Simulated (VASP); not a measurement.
# The band structure of EuO by spin

EuO, cubic, space group Fm3̄m (No. 225), a = 5.072 Å. A PBEsol+U calculation by VASP (8 × 8 × 8 k-points). The cell of 2 atoms carries a moment of 7.00 μB. Zero is the Fermi level, the same for both spins.

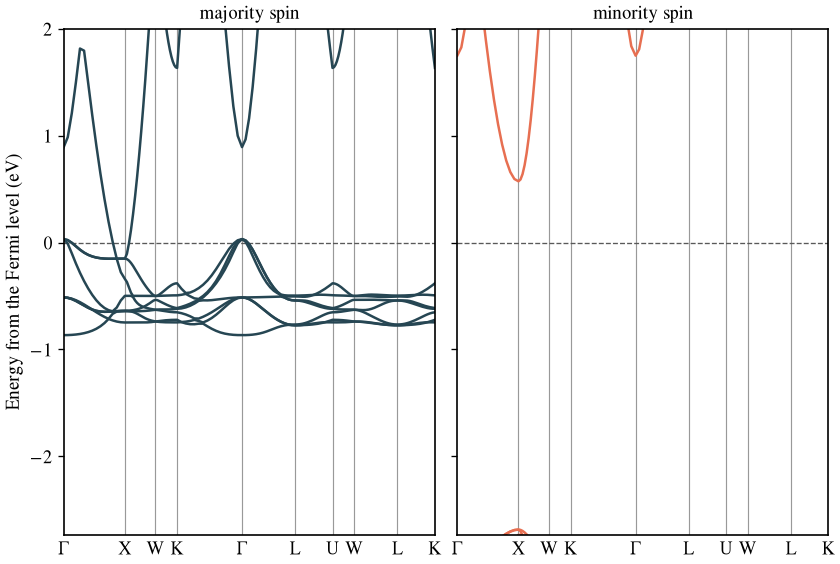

Four majority bands cross the Fermi level. The minority spin has a gap of 3.26 eV at the Fermi level on these lines, from −2.69 to 0.57 eV. So on these lines only one spin has states at the Fermi level, the mark of a half-metal. The bands are those of this one magnetic state; whether another order of the moments lies lower isn't tested here.

The run (VASP, SCF and bands, PBEsol+U, spin-polarised, EuO, 2 atoms, k-mesh 8×8×8, cutoff 520 eV) took 87 s on 4 MPI ranks of Intel Xeon Platinum 8259CL at 2.50GHz (Skylake/Cascade Lake), shared host.
